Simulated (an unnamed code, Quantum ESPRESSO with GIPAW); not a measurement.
# NaBH4: NMR parameters from first principles, part 2 of 2

Wanted: NMR shieldings and quadrupolar couplings for each site of NaBH4.

Quantum ESPRESSO with GIPAW; PBEsol.

So far. Step 3 (Shieldings): Na(2) and B(2) sit on cubic site symmetry, where the tensor must be isotropic. An axis of order three or more runs through Na(1), B(1) and H(2), so two principal values coincide and the skew is ±1. In this run the largest span is that of Na(1) (site symmetry -42m), with principal values 558.5, 558.5 and 562.1 ppm.

## (4) Electric field gradients

Level of this step: DFT, PBEsol, plane-wave PAW, default files, scalar-relativistic, field gradients (unnamed code).

11B, 2H and 23Na have a quadrupole moment, which couples to the field gradient and broadens the lines. The gradient is a property of the ground-state density and needs no response; it is taken from a second code that counts the whole PAW charge. C_Q = eQV_zz/h, with Q = 0.04059 barn for 11B, 0.00285783 barn for 2H, 0.104 barn for 23Na.

This step: DFT, PBEsol, plane-wave PAW, default files (PAW set soft_2), scalar-relativistic, field gradients (unnamed code), on the same atoms.

input.yaml reads:

```yaml
crystal:
  lattice:
    - [6.071878, 0.0, 0.0]
    - [0.0, 6.071878, 0.0]
    - [0.0, 0.0, 6.071878]
  atoms:
    - { symbol: Na, position: [0.5, 0.0, 0.5] }
    - { symbol: Na, position: [0.5, 0.5, 0.0] }
    - { symbol: Na, position: [0.0, 0.5, 0.5] }
    - { symbol: Na, position: [0.0, 0.0, 0.0] }
    - { symbol: B, position: [0.0, 0.0, 0.5] }
    - { symbol: B, position: [0.5, 0.0, 0.0] }
    - { symbol: B, position: [0.0, 0.5, 0.0] }
    - { symbol: B, position: [0.5, 0.5, 0.5] }
    - { symbol: H, position: [0.8830017958, 0.3830108411, 0.8830017958] }
    - { symbol: H, position: [0.8830017958, 0.8830017958, 0.3830108411] }
    - { symbol: H, position: [0.3830108411, 0.8830017958, 0.8830017958] }
    - { symbol: H, position: [0.8830017958, 0.6169891589, 0.1169982042] }
    - { symbol: H, position: [0.8830017958, 0.1169982042, 0.6169891589] }
    - { symbol: H, position: [0.3830108411, 0.1169982042, 0.1169982042] }
    - { symbol: H, position: [0.1169982042, 0.3830108411, 0.1169982042] }
    - { symbol: H, position: [0.1169982042, 0.8830017958, 0.6169891589] }
    - { symbol: H, position: [0.6169891589, 0.8830017958, 0.1169982042] }
    - { symbol: H, position: [0.1169982042, 0.6169891589, 0.8830017958] }
    - { symbol: H, position: [0.1169982042, 0.1169982042, 0.3830108411] }
    - { symbol: H, position: [0.6169891589, 0.1169982042, 0.8830017958] }
    - { symbol: H, position: [0.6173168789, 0.6173168789, 0.6173168789] }
    - { symbol: H, position: [0.6173168789, 0.3826831211, 0.3826831211] }
    - { symbol: H, position: [0.3826831211, 0.6173168789, 0.3826831211] }
    - { symbol: H, position: [0.3826831211, 0.3826831211, 0.6173168789] }
kpoints:
  mp_grid: { grid: [4, 4, 4] }
scf:
  occupations: { method: fixed }
hamiltonian:
  xc: pbesol
  pseudopotentials: { kind: paw, frozen_core: stored }
output:
  forces: false
  stress: false
  efg: { quadrupole_moments_barn: { Na: 0.104, B: 0.04059, H: 0.00285783 } }
```

Started as:

```sh
$ dft run input.yaml --threads 4 --pin off --max-ram 16384MiB --backend cpu --events-out ev --progress --plain --runs-dir out
```

The program printed:

```text
[... set-up, SCF cycles and energies left out ...]
--- PAW observables at the nuclei: V_zz in 10²¹ V/m², potentials from the cell's mean, atoms counted from 1 ---
  atom   1  Na V_zz =    +0.032678   η = 0.0000   by run symmetry: allowed   C_q = +0.0822 MHz
  atom   2  Na V_zz =    +0.032678   η = 0.0000   by run symmetry: allowed   C_q = +0.0822 MHz
  atom   3  Na V_zz =    +0.032678   η = 0.0000   by run symmetry: allowed   C_q = +0.0822 MHz
  atom   4  Na V_zz =    -0.000000   η = 0.0000   by run symmetry: forbidden   C_q = -0.0000 MHz
  atom   5  B  V_zz =    -0.003331   η = 0.0000   by run symmetry: allowed   C_q = -0.0033 MHz
  atom   6  B  V_zz =    -0.003331   η = 0.0000   by run symmetry: allowed   C_q = -0.0033 MHz
  atom   7  B  V_zz =    -0.003331   η = 0.0000   by run symmetry: allowed   C_q = -0.0033 MHz
  atom   8  B  V_zz =    -0.000000   η = 0.0000   by run symmetry: forbidden   C_q = -0.0000 MHz
  atom   9  H  V_zz =    +1.724908   η = 0.0011   by run symmetry: allowed   C_q = +0.1192 MHz
  atom  10  H  V_zz =    +1.724908   η = 0.0011   by run symmetry: allowed   C_q = +0.1192 MHz
  atom  11  H  V_zz =    +1.724908   η = 0.0011   by run symmetry: allowed   C_q = +0.1192 MHz
  atom  12  H  V_zz =    +1.724908   η = 0.0011   by run symmetry: allowed   C_q = +0.1192 MHz
  atom  13  H  V_zz =    +1.724908   η = 0.0011   by run symmetry: allowed   C_q = +0.1192 MHz
  atom  14  H  V_zz =    +1.724908   η = 0.0011   by run symmetry: allowed   C_q = +0.1192 MHz
  atom  15  H  V_zz =    +1.724908   η = 0.0011   by run symmetry: allowed   C_q = +0.1192 MHz
  atom  16  H  V_zz =    +1.724908   η = 0.0011   by run symmetry: allowed   C_q = +0.1192 MHz
  atom  17  H  V_zz =    +1.724908   η = 0.0011   by run symmetry: allowed   C_q = +0.1192 MHz
  atom  18  H  V_zz =    +1.724908   η = 0.0011   by run symmetry: allowed   C_q = +0.1192 MHz
  atom  19  H  V_zz =    +1.724908   η = 0.0011   by run symmetry: allowed   C_q = +0.1192 MHz
  atom  20  H  V_zz =    +1.724908   η = 0.0011   by run symmetry: allowed   C_q = +0.1192 MHz
  atom  21  H  V_zz =    +1.716717   η = 0.0000   by run symmetry: allowed   C_q = +0.1186 MHz
  atom  22  H  V_zz =    +1.716717   η = 0.0000   by run symmetry: allowed   C_q = +0.1186 MHz
  atom  23  H  V_zz =    +1.716717   η = 0.0000   by run symmetry: allowed   C_q = +0.1186 MHz
  atom  24  H  V_zz =    +1.716717   η = 0.0000   by run symmetry: allowed   C_q = +0.1186 MHz
[the lines on potentials at the nuclei are left out]
```

Run time: 1.7 s. Hardware: 4 threads of Intel Xeon 6975P-C (Granite Rapids), shared host; peak memory 0.57 GiB; 3.7 s of CPU time.

Among nuclei of half-integer spin the second-order effect is largest for 23Na on Na(1) (spin 3/2, C_Q 0.08 MHz): at 9.4 T it moves the centre of gravity of the MAS line by -0.015 ppm from δ_iso, and by a quarter of that at twice the field, by δ_Q = −(3/40)(C_Q/ν0)²(1 + η²/3)[I(I+1) − 3/4]/[I²(2I−1)²] × 10⁶ ppm with ν0 = 105.9 MHz.

## (5) NMR parameters by site

Spectra are read against a reference compound, and shifts rise as shieldings fall. A slope other than one corrects for the functional's tendency to overstate or understate differences of shielding. For ¹H and ⁷Li, with little paramagnetic shielding, slope and scatter come mostly from geometry, vibration and the shape term.

Reference lines, from the same functional and files: 11B: δ = (95.3 − σ) / 1.024, zero at BF3.Et2O, fitted to 5 measured values, from BN, Ca(BH4)2, CaSi2B2O8 and LiBH4, with a scatter of 1.9 ppm r.m.s., with σ taken with the shape term of a sphere (6.1 ppm here); 1H: δ = (29.71 − σ) / 1.204, zero at TMS, fitted to 11 measured values, from Ca(BH4)2, Ca(OH)2, CsH2PO4, LiBH4, LiH, MgH2, NaH, NaOH and NH4H2PO4, with a scatter of 0.61 ppm r.m.s., with σ taken with the shape term of a sphere (6.1 ppm here). Kinds of site that fitted badly were split off after the misses were seen, so the scatter is that of the points kept.

Covalently bonded atoms count as neighbours within 1.18 times the sum of their radii. Otherwise a cation's neighbours lie within 1.2 times its shortest bond (1.3 for large cations, each anion's radius taken off where they differ), and an anion's are the cations that count it.

```csv
site,atom no.,atoms in cell,surroundings,bonds (Å),δ_iso (ppm),C_Q (MHz),η_Q
Na(1),1,3,NaH12,2.533,-,0.08,0.00
Na(2),4,1,NaH12,2.533,-,0.00,0.00
B(1),5,3,BH4,1.230,-46.7,0.00,0.00
B(2),8,1,BH4,1.234,-49.1,0.00,0.00
H(1),9,12,bound to B,1.230,-0.27,0.119,0.00
H(2),21,4,bound to B,1.234,-0.65,0.119,0.00
```

The 2 Na sites spread over 5.0 ppm in shielding, from Na(1) (least shielded) to Na(2). The 2 B sites spread over 2.4 ppm in shielding, from B(1) (least shielded) to B(2). The 2 H sites spread over 0.45 ppm in shielding, from H(1) (least shielded) to H(2).

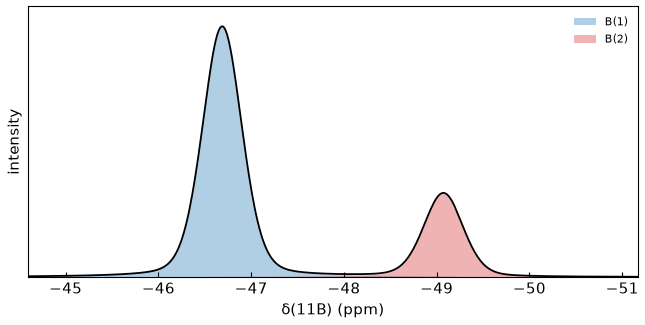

Simulated spectrum: 11B fast MAS, 20 T (273.3 MHz), central transition to second order, lines broadened by 0.5 ppm; rigid lattice, with dipolar and J couplings and satellite transitions left out. Most prominent maxima (ppm: height): -46.70: 1.00, -49.06: 0.34.

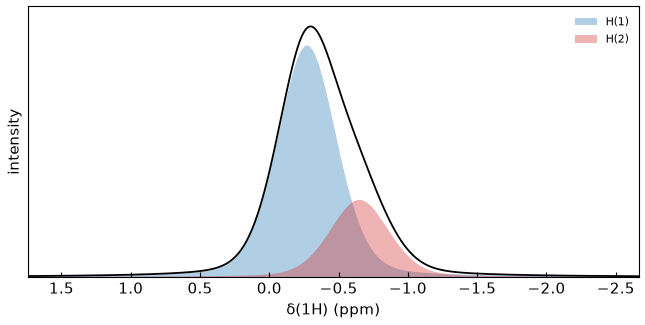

Simulated spectrum: 1H MAS at 60 kHz, 18.8 T (800.5 MHz), lines broadened by 0.5 ppm; rigid lattice, with dipolar and J couplings left out. Lines over 1.5 % of the strongest (ppm: area): -0.27: 1.00, -0.65: 0.33.

At this broadening the 2 sites give 1 resolved isotropic line.

## (6) Summary of results

| Quantity | Value |
| --- | --- |
| 11B shift | -46.7, -49.1 ppm |
| 1H shift | -0.27, -0.65 ppm |
| 2H size of C_Q | 0.119, 0.119 MHz |
| 23Na shielding without shape term | 559.7, 564.7 ppm |
| 23Na size of C_Q | 0.08, 0.00 MHz |

**Reading.** 11B has 2 sites, in the ratio 3:1: B(1) (BH4) at a shift of -46.7 and B(2) (BH4) at a shift of -49.1 ppm. 1H has 2 sites, in the ratio 3:1: H(1) (bound to B) at a shift of -0.27 and H(2) (bound to B) at a shift of -0.65 ppm. The closest two lie 0.38 ppm apart, less than the scatter of the reference line; errors within one crystal cancel in part, but their order is not certain. No sound run at another cutoff or mesh is at hand, so convergence rests on the f-sum rule and on experience with these files. Hydrogen's values are less sure: spans of ¹H carry errors of some ppm on PAW files, the bulk susceptibility matters on its narrow scale, and it is treated as a fixed classical nucleus at 0 K. Groups such as BH4 often reorient fast at room temperature, which averages anisotropies and couplings that this rigid-lattice calculation keeps whole. This build of gipaw.x prints that it is not audited and that its numbers are no references by themselves. It also reports spline_ps as false although the input sets it; why was not traced. The field gradients use PAW files made for PBE.

[Banner, clock, file and message-heading lines were taken out of the pw.x and gipaw.x logs.]

[Logs are printed without paths, hosts, clocks, repeated set-up lines and the standing remarks that a program may print on its own settings, such as how far it seeks lower states.]

[Hosts, paths, dates, database ids (printed as entryN), source tags and the programs' standing remarks are cut or masked in the printed files.]

[Where no reference line passes its bar on scatter, no shift is given, so a measured shift of this compound may stand uncompared.]

[This study's Quantum ESPRESSO runs used a patched development version (8.0dev).]
